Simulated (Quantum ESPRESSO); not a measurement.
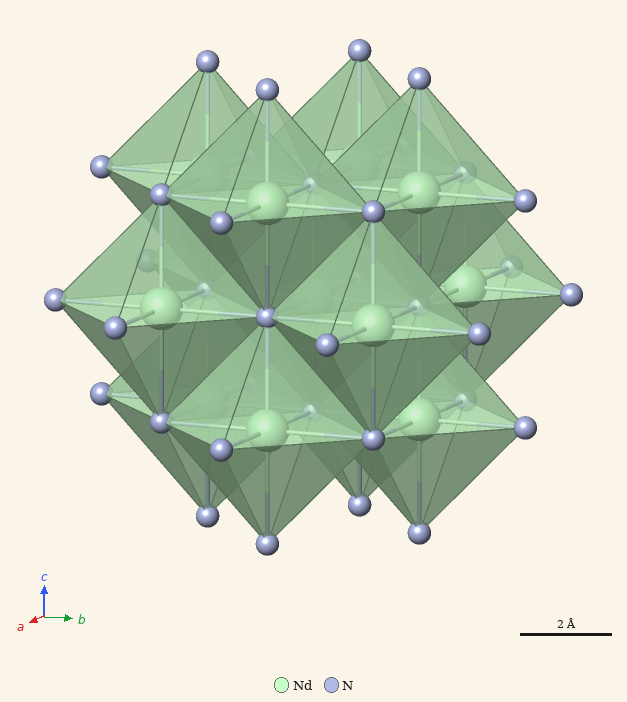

**Figure 1.** The input geometry (polyhedral view of the cell 4 times as large as that of the calculation, set on its symmetry axes, seen slightly off an axis; polyhedra are completed across the faces of the cell).

**Band-structure run, with input and output: NdN (part 1 of 2)**

The run: band-structure run of NdN (Fm-3m, 2 atoms in the cell). Method and program: Kohn-Sham DFT of a periodic cell, PBEsol, SSSP 1.3 efficiency PBE, spin-polarised (Quantum ESPRESSO 7.5).

The structure derives from an entry of the Crystallography Open Database.

Input file:
```
&CONTROL
  calculation = 'scf'
  prefix = 'pwscf'
  outdir = './tmp'
  pseudo_dir = './pseudo'
  tprnfor = .true.
  tstress = .true.
  disk_io = 'low'
/
&SYSTEM
  ibrav = 0
  nat = 2
  ntyp = 2
  ecutwfc = 60
  ecutrho = 480
  nbnd = 19
  input_dft = 'pbesol'
  occupations = 'smearing'
  smearing = 'fd'
  degauss = 0.00367493
  nspin = 2
  starting_magnetization(1) = 0.2143
  starting_magnetization(2) = 0
/
&ELECTRONS
  conv_thr = 4d-10
  electron_maxstep = 120
  mixing_beta = 0.3
/
ATOMIC_SPECIES
Nd   144.2420 Nd.paw.z_14.atompaw.wentzcovitch.v1.2.upf
N     14.0070 N.pbe-n-radius_5.UPF
CELL_PARAMETERS angstrom
   0.0000000000    2.5660000000    2.5660000000
   2.5660000000    0.0000000000    2.5660000000
   2.5660000000    2.5660000000    0.0000000000
ATOMIC_POSITIONS crystal
Nd     0.5000000000    0.5000000000    0.5000000000
N      0.0000000000    0.0000000000    0.0000000000
K_POINTS automatic
9 9 9 0 0 0
```

File bands.in:
```
&CONTROL
  calculation = 'bands'
  prefix = 'pwscf'
  outdir = './tmp'
  pseudo_dir = './pseudo'
  disk_io = 'low'
  verbosity = 'high'
/
&SYSTEM
  ibrav = 0
  nat = 2
  ntyp = 2
  ecutwfc = 60
  ecutrho = 480
  nbnd = 19
  input_dft = 'pbesol'
  occupations = 'smearing'
  smearing = 'fd'
  degauss = 0.00367493
  nspin = 2
  starting_magnetization(1) = 0.2143
  starting_magnetization(2) = 0
/
&ELECTRONS
  conv_thr = 1d-08
  electron_maxstep = 120
  mixing_beta = 0.3
  diago_full_acc = .true.
/
ATOMIC_SPECIES
Nd   144.2420 Nd.paw.z_14.atompaw.wentzcovitch.v1.2.upf
N     14.0070 N.pbe-n-radius_5.UPF
CELL_PARAMETERS angstrom
   0.0000000000    2.5660000000    2.5660000000
   2.5660000000    0.0000000000    2.5660000000
   2.5660000000    2.5660000000    0.0000000000
ATOMIC_POSITIONS crystal
Nd     0.5000000000    0.5000000000    0.5000000000
N      0.0000000000    0.0000000000    0.0000000000
K_POINTS crystal
60
 0.0000000000  0.0000000000  0.0000000000 1
 0.0625000000  0.0000000000  0.0625000000 1
 0.1250000000  0.0000000000  0.1250000000 1
 0.1875000000  0.0000000000  0.1875000000 1
 0.2500000000  0.0000000000  0.2500000000 1
 0.3125000000  0.0000000000  0.3125000000 1
 0.3750000000  0.0000000000  0.3750000000 1
 0.4375000000  0.0000000000  0.4375000000 1
 0.5000000000  0.0000000000  0.5000000000 1
 0.5000000000  0.0625000000  0.5625000000 1
 0.5000000000  0.1250000000  0.6250000000 1
 0.5000000000  0.1875000000  0.6875000000 1
 0.5000000000  0.2500000000  0.7500000000 1
 0.4375000000  0.3125000000  0.7500000000 1
 0.3750000000  0.3750000000  0.7500000000 1
 0.3375000000  0.3375000000  0.6750000000 1
 0.3000000000  0.3000000000  0.6000000000 1
 0.2625000000  0.2625000000  0.5250000000 1
 0.2250000000  0.2250000000  0.4500000000 1
 0.1875000000  0.1875000000  0.3750000000 1
 0.1500000000  0.1500000000  0.3000000000 1
 0.1125000000  0.1125000000  0.2250000000 1
 0.0750000000  0.0750000000  0.1500000000 1
 0.0375000000  0.0375000000  0.0750000000 1
 0.0000000000  0.0000000000  0.0000000000 1
 0.0625000000  0.0625000000  0.0625000000 1
 0.1250000000  0.1250000000  0.1250000000 1
 0.1875000000  0.1875000000  0.1875000000 1
 0.2500000000  0.2500000000  0.2500000000 1
 0.3125000000  0.3125000000  0.3125000000 1
 0.3750000000  0.3750000000  0.3750000000 1
 0.4375000000  0.4375000000  0.4375000000 1
 0.5000000000  0.5000000000  0.5000000000 1
 0.5250000000  0.4500000000  0.5250000000 1
 0.5500000000  0.4000000000  0.5500000000 1
 0.5750000000  0.3500000000  0.5750000000 1
 0.6000000000  0.3000000000  0.6000000000 1
 0.6250000000  0.2500000000  0.6250000000 1
 0.5833333333  0.2500000000  0.6666666667 1
 0.5416666667  0.2500000000  0.7083333333 1
 0.5000000000  0.2500000000  0.7500000000 1
 0.5000000000  0.2857142857  0.7142857143 1
 0.5000000000  0.3214285714  0.6785714286 1
 0.5000000000  0.3571428571  0.6428571429 1
 0.5000000000  0.3928571429  0.6071428571 1
 0.5000000000  0.4285714286  0.5714285714 1
 0.5000000000  0.4642857143  0.5357142857 1
 0.5000000000  0.5000000000  0.5000000000 1
 0.4821428571  0.4821428571  0.5357142857 1
 0.4642857143  0.4642857143  0.5714285714 1
 0.4464285714  0.4464285714  0.6071428571 1
 0.4285714286  0.4285714286  0.6428571429 1
 0.4107142857  0.4107142857  0.6785714286 1
 0.3928571429  0.3928571429  0.7142857143 1
 0.3750000000  0.3750000000  0.7500000000 1
 0.6250000000  0.2500000000  0.6250000000 1
 0.5937500000  0.1875000000  0.5937500000 1
 0.5625000000  0.1250000000  0.5625000000 1
 0.5312500000  0.0625000000  0.5312500000 1
 0.5000000000  0.0000000000  0.5000000000 1
```

Hardware: 1 thread of Arm Neoverse V1, 24 GiB of memory available, shared host.

Launched with:
```bash
OMP_NUM_THREADS=1 pw.x -in pw.in > pw.out
OMP_NUM_THREADS=1 pw.x -in bands.in > bands.out
```

Output:
```
This program is part of the open-source Quantum ESPRESSO suite
     for quantum simulation of materials; please cite
         "P. Giannozzi et al., J. Phys.:Condens. Matter 21 395502 (2009);
         "P. Giannozzi et al., J. Phys.:Condens. Matter 29 465901 (2017);
         "P. Giannozzi et al., J. Chem. Phys. 152 154105 (2020);
          URL
     in publications or presentations arising from this work. More details at

     file Nd.paw.z_14.atompaw.wentzcovitch.v1.2.upf: wavefunction(s)  6S 0P 5D 0D 0F renormalized

     IMPORTANT: XC functional enforced from input :
     Exchange-correlation= PBESOL
                           (   1   4  10   8   0   0   0)
     Any further DFT definition will be discarded
     Please, verify this is what you really want

     Message from routine setup:
     using ibrav=0 with symmetry is DISCOURAGED, use correct ibrav instead

     G-vector sticks info
     --------------------
     sticks:   dense  smooth     PW     G-vecs:    dense   smooth      PW
     Sum        1555     769    241                40533    14331    2421

     Using Slab Decomposition

     bravais-lattice index     =            0
     lattice parameter (alat)  =       6.8576  a.u.
     unit-cell volume          =     228.0324 (a.u.)^3
     number of atoms/cell      =            2
     number of atomic types    =            2
     number of electrons       =        19.00
     number of Kohn-Sham states=           19
     kinetic-energy cutoff     =      60.0000  Ry
     charge density cutoff     =     480.0000  Ry
     scf convergence threshold =      4.0E-10
     mixing beta               =       0.3000
     number of iterations used =            8  plain     mixing
     Exchange-correlation= PBESOL
                           (   1   4  10   8   0   0   0)

     celldm(1)=   6.857574  celldm(2)=   0.000000  celldm(3)=   0.000000
     celldm(4)=   0.000000  celldm(5)=   0.000000  celldm(6)=   0.000000

     crystal axes: (cart. coord. in units of alat)
               a(1) = (   0.000000   0.707107   0.707107 )
               a(2) = (   0.707107   0.000000   0.707107 )
               a(3) = (   0.707107   0.707107   0.000000 )

     reciprocal axes: (cart. coord. in units 2 pi/alat)
               b(1) = ( -0.707107  0.707107  0.707107 )
               b(2) = (  0.707107 -0.707107  0.707107 )
               b(3) = (  0.707107  0.707107 -0.707107 )

     PseudoPot. # 1 for Nd read from file:
     Nd.paw.z_14.atompaw.wentzcovitch.v1.2.upf
     Pseudo is Projector augmented-wave + core cor, Zval = 14.0
     Generated using ATOMPAW code
     Shape of augmentation charge: BESSEL
     Using radial grid of 1105 points,  8 beta functions with:
                l(1) =   0
                l(2) =   0
                l(3) =   1
                l(4) =   1
                l(5) =   2
                l(6) =   2
                l(7) =   3
                l(8) =   3
     Q(r) pseudized with 0 coefficients

     PseudoPot. # 2 for N  read from file:
     N.pbe-n-radius_5.UPF
     Pseudo is Ultrasoft + core correction, Zval =  5.0
     Generated using "atomic" code by A. Dal Corso  v.5.1
     Using radial grid of 1085 points,  4 beta functions with:
                l(1) =   0
                l(2) =   0
                l(3) =   1
                l(4) =   1
     Q(r) pseudized with 0 coefficients

     atomic species   valence    mass     pseudopotential
     Nd               14.00   144.24200     Nd( 1.00)
     N                 5.00    14.00700     N ( 1.00)

     Starting magnetic structure
     atomic species   magnetization
     Nd              0.214
     N               0.000

     48 Sym. Ops., with inversion, found

   Cartesian axes

     site n.     atom                  positions (alat units)
         1        Nd     tau(   1) = (   0.7071068   0.7071068   0.7071068  )
         2        N      tau(   2) = (   0.0000000   0.0000000   0.0000000  )

     number of k points=    35  Fermi-Dirac smearing, width (Ry)=  0.0037
                       cart. coord. in units 2pi/alat
        k(    1) = (   0.0000000   0.0000000   0.0000000), wk =   0.0013717
        k(    2) = (   0.0785674   0.0785674  -0.0785674), wk =   0.0109739
        k(    3) = (   0.1571348   0.1571348  -0.1571348), wk =   0.0109739
        k(    4) = (   0.2357023   0.2357023  -0.2357023), wk =   0.0109739
        k(    5) = (   0.3142697   0.3142697  -0.3142697), wk =   0.0109739
        k(    6) = (   0.1571348   0.0000000  -0.0000000), wk =   0.0082305
        k(    7) = (   0.2357023   0.0785674  -0.0785674), wk =   0.0329218
        k(    8) = (   0.3142697   0.1571348  -0.1571348), wk =   0.0329218
        k(    9) = (   0.3928371   0.2357023  -0.2357023), wk =   0.0329218
        k(   10) = (  -0.2357023  -0.3928371   0.3928371), wk =   0.0329218
        k(   11) = (  -0.1571348  -0.3142697   0.3142697), wk =   0.0329218
        k(   12) = (  -0.0785674  -0.2357023   0.2357023), wk =   0.0329218
        k(   13) = (  -0.0000000  -0.1571348   0.1571348), wk =   0.0164609
        k(   14) = (   0.3142697   0.0000000  -0.0000000), wk =   0.0082305
        k(   15) = (   0.3928371   0.0785674  -0.0785674), wk =   0.0329218
        k(   16) = (   0.4714045   0.1571348  -0.1571348), wk =   0.0329218
        k(   17) = (  -0.1571348  -0.4714045   0.4714045), wk =   0.0329218
        k(   18) = (  -0.0785674  -0.3928371   0.3928371), wk =   0.0329218
        k(   19) = (  -0.0000000  -0.3142697   0.3142697), wk =   0.0164609
        k(   20) = (   0.4714045   0.0000000  -0.0000000), wk =   0.0082305
        k(   21) = (   0.5499719   0.0785674  -0.0785674), wk =   0.0329218
        k(   22) = (  -0.0785674  -0.5499719   0.5499719), wk =   0.0329218
        k(   23) = (  -0.0000000  -0.4714045   0.4714045), wk =   0.0164609
        k(   24) = (   0.6285394   0.0000000  -0.0000000), wk =   0.0082305
        k(   25) = (  -0.0000000  -0.6285394   0.6285394), wk =   0.0164609
        k(   26) = (   0.3142697   0.1571348  -0.0000000), wk =   0.0329218
        k(   27) = (   0.3928371   0.2357023  -0.0785674), wk =   0.0658436
        k(   28) = (  -0.2357023  -0.3928371   0.5499719), wk =   0.0658436
        k(   29) = (   0.4714045   0.1571348  -0.0000000), wk =   0.0329218
        k(   30) = (  -0.1571348  -0.4714045   0.6285394), wk =   0.0658436
        k(   31) = (  -0.0785674  -0.3928371   0.5499719), wk =   0.0658436
        k(   32) = (  -0.0000000  -0.3142697   0.4714045), wk =   0.0329218
        k(   33) = (  -0.0785674  -0.5499719   0.7071068), wk =   0.0329218
        k(   34) = (  -0.0000000  -0.4714045   0.6285394), wk =   0.0329218
        k(   35) = (  -0.0785674  -0.3928371   0.7071068), wk =   0.0329218

     Dense  grid:    40533 G-vectors     FFT dimensions: (  48,  48,  48)

     Smooth grid:    14331 G-vectors     FFT dimensions: (  36,  36,  36)

     Generating pointlists ...
     new r_m :   0.2917 (alat units)  2.0002 (a.u.) for type    1
     new r_m :   0.2917 (alat units)  2.0002 (a.u.) for type    2

     Initial potential from superposition of free atoms

     starting charge      18.9938, renormalised to      19.0000
     Starting wfcs are   36 randomized atomic wfcs

     Self-consistent Calculation

     iteration #  1     ecut=    60.00 Ry     beta= 0.30
     Davidson diagonalization with overlap
     ethr =  1.00E-02,  avg # of iterations =  2.0

     total energy              =    -550.45066952 Ry
     estimated scf accuracy    <       0.84158994 Ry

     total magnetization       =     2.81 Bohr mag/cell
     absolute magnetization    =     2.97 Bohr mag/cell

     iteration #  2     ecut=    60.00 Ry     beta= 0.30
     Davidson diagonalization with overlap
     ethr =  4.43E-03,  avg # of iterations =  1.9

     total energy              =    -549.93426752 Ry
     estimated scf accuracy    <       7.64769349 Ry

     total magnetization       =     6.33 Bohr mag/cell
     absolute magnetization    =     6.33 Bohr mag/cell

     iteration #  3     ecut=    60.00 Ry     beta= 0.30
     Davidson diagonalization with overlap
     ethr =  4.43E-03,  avg # of iterations =  1.1

     total energy              =    -550.71870145 Ry
     estimated scf accuracy    <       0.25301662 Ry

     total magnetization       =     2.73 Bohr mag/cell
     absolute magnetization    =     2.94 Bohr mag/cell

     iteration #  4     ecut=    60.00 Ry     beta= 0.30
     Davidson diagonalization with overlap
     ethr =  1.33E-03,  avg # of iterations =  1.0

     total energy              =    -550.71690888 Ry
     estimated scf accuracy    <       0.05880993 Ry

     total magnetization       =     2.96 Bohr mag/cell
     absolute magnetization    =     3.24 Bohr mag/cell

     iteration #  5     ecut=    60.00 Ry     beta= 0.30
     Davidson diagonalization with overlap
     ethr =  3.10E-04,  avg # of iterations =  2.2

     total energy              =    -550.73529808 Ry
     estimated scf accuracy    <       0.09240660 Ry

     total magnetization       =     3.00 Bohr mag/cell
     absolute magnetization    =     3.61 Bohr mag/cell

     iteration #  6     ecut=    60.00 Ry     beta= 0.30
     Davidson diagonalization with overlap
     ethr =  3.10E-04,  avg # of iterations =  1.0

     total energy              =    -550.73887251 Ry
     estimated scf accuracy    <       0.01187300 Ry

     total magnetization       =     3.00 Bohr mag/cell
     absolute magnetization    =     3.49 Bohr mag/cell

     iteration #  7     ecut=    60.00 Ry     beta= 0.30
     Davidson diagonalization with overlap
     ethr =  6.25E-05,  avg # of iterations =  1.2

     total energy              =    -550.74023298 Ry
     estimated scf accuracy    <       0.00123261 Ry

     total magnetization       =     3.00 Bohr mag/cell
     absolute magnetization    =     3.47 Bohr mag/cell

     iteration #  8     ecut=    60.00 Ry     beta= 0.30
     Davidson diagonalization with overlap
     ethr =  6.49E-06,  avg # of iterations =  4.2

     total energy              =    -550.74103756 Ry
     estimated scf accuracy    <       0.00092928 Ry

     total magnetization       =     2.99 Bohr mag/cell
     absolute magnetization    =     3.44 Bohr mag/cell

     iteration #  9     ecut=    60.00 Ry     beta= 0.30
     Davidson diagonalization with overlap
     ethr =  4.89E-06,  avg # of iterations =  1.4

     total energy              =    -550.74230814 Ry
     estimated scf accuracy    <       0.00019592 Ry

     total magnetization       =     2.99 Bohr mag/cell
     absolute magnetization    =     3.42 Bohr mag/cell

     iteration # 10     ecut=    60.00 Ry     beta= 0.30
     Davidson diagonalization with overlap
     ethr =  1.03E-06,  avg # of iterations =  2.0

     total energy              =    -550.74249106 Ry
     estimated scf accuracy    <       0.00024497 Ry

     total magnetization       =     2.99 Bohr mag/cell
     absolute magnetization    =     3.42 Bohr mag/cell

     iteration # 11     ecut=    60.00 Ry     beta= 0.30
     Davidson diagonalization with overlap
     ethr =  1.03E-06,  avg # of iterations =  1.6

     total energy              =    -550.74261684 Ry
     estimated scf accuracy    <       0.00012581 Ry

     total magnetization       =     2.99 Bohr mag/cell
     absolute magnetization    =     3.40 Bohr mag/cell

     iteration # 12     ecut=    60.00 Ry     beta= 0.30
     Davidson diagonalization with overlap
     ethr =  6.62E-07,  avg # of iterations =  1.7

     total energy              =    -550.74167377 Ry
     estimated scf accuracy    <       0.00002751 Ry

     total magnetization       =     2.99 Bohr mag/cell
     absolute magnetization    =     3.38 Bohr mag/cell

     iteration # 13     ecut=    60.00 Ry     beta= 0.30
     Davidson diagonalization with overlap
     ethr =  1.45E-07,  avg # of iterations =  2.8

     total energy              =    -550.74243108 Ry
     estimated scf accuracy    <       0.00007212 Ry

     total magnetization       =     2.99 Bohr mag/cell
     absolute magnetization    =     3.40 Bohr mag/cell

     iteration # 14     ecut=    60.00 Ry     beta= 0.30
     Davidson diagonalization with overlap
     ethr =  1.45E-07,  avg # of iterations =  2.2

     total energy              =    -550.74277278 Ry
     estimated scf accuracy    <       0.00001143 Ry

     total magnetization       =     2.99 Bohr mag/cell
     absolute magnetization    =     3.38 Bohr mag/cell

     iteration # 15     ecut=    60.00 Ry     beta= 0.30
     Davidson diagonalization with overlap
     ethr =  6.02E-08,  avg # of iterations =  2.9

     total energy              =    -550.74269781 Ry
     estimated scf accuracy    <       0.00000364 Ry

     total magnetization       =     2.99 Bohr mag/cell
     absolute magnetization    =     3.37 Bohr mag/cell

     iteration # 16     ecut=    60.00 Ry     beta= 0.30
     Davidson diagonalization with overlap
     ethr =  1.92E-08,  avg # of iterations =  4.4

     total energy              =    -550.74280392 Ry
     estimated scf accuracy    <       0.00000340 Ry

     total magnetization       =     2.98 Bohr mag/cell
     absolute magnetization    =     3.36 Bohr mag/cell

     iteration # 17     ecut=    60.00 Ry     beta= 0.30
     Davidson diagonalization with overlap
     ethr =  1.79E-08,  avg # of iterations =  3.4

     total energy              =    -550.74281947 Ry
     estimated scf accuracy    <       0.00000629 Ry

     total magnetization       =     2.98 Bohr mag/cell
     absolute magnetization    =     3.35 Bohr mag/cell

     iteration # 18     ecut=    60.00 Ry     beta= 0.30
     Davidson diagonalization with overlap
     ethr =  1.79E-08,  avg # of iterations =  1.9

     total energy              =    -550.74281931 Ry
     estimated scf accuracy    <       0.00000244 Ry

     total magnetization       =     2.98 Bohr mag/cell
     absolute magnetization    =     3.36 Bohr mag/cell

     iteration # 19     ecut=    60.00 Ry     beta= 0.30
     Davidson diagonalization with overlap
     ethr =  1.29E-08,  avg # of iterations =  1.2

     total energy              =    -550.74281239 Ry
     estimated scf accuracy    <       0.00000253 Ry

     total magnetization       =     2.98 Bohr mag/cell
     absolute magnetization    =     3.35 Bohr mag/cell

     iteration # 20     ecut=    60.00 Ry     beta= 0.30
     Davidson diagonalization with overlap
     ethr =  1.29E-08,  avg # of iterations =  1.0

     total energy              =    -550.74282438 Ry
     estimated scf accuracy    <       0.00000326 Ry

     total magnetization       =     2.98 Bohr mag/cell
     absolute magnetization    =     3.35 Bohr mag/cell

     iteration # 21     ecut=    60.00 Ry     beta= 0.30
     Davidson diagonalization with overlap
     ethr =  1.29E-08,  avg # of iterations =  2.0

     total energy              =    -550.74283199 Ry
     estimated scf accuracy    <       0.00000108 Ry

     total magnetization       =     2.98 Bohr mag/cell
     absolute magnetization    =     3.36 Bohr mag/cell

     iteration # 22     ecut=    60.00 Ry     beta= 0.30
     Davidson diagonalization with overlap
     ethr =  5.68E-09,  avg # of iterations =  1.6

     total energy              =    -550.74283294 Ry
     estimated scf accuracy    <       0.00000047 Ry

     total magnetization       =     2.98 Bohr mag/cell
     absolute magnetization    =     3.36 Bohr mag/cell

     iteration # 23     ecut=    60.00 Ry     beta= 0.30
     Davidson diagonalization with overlap
     ethr =  2.48E-09,  avg # of iterations =  3.2
```

Cost: the PBEsol band structure behind this (2 atoms in its input) needed 4.4 min of wall time on one thread of Arm Neoverse V1. The machine was shared with other jobs.
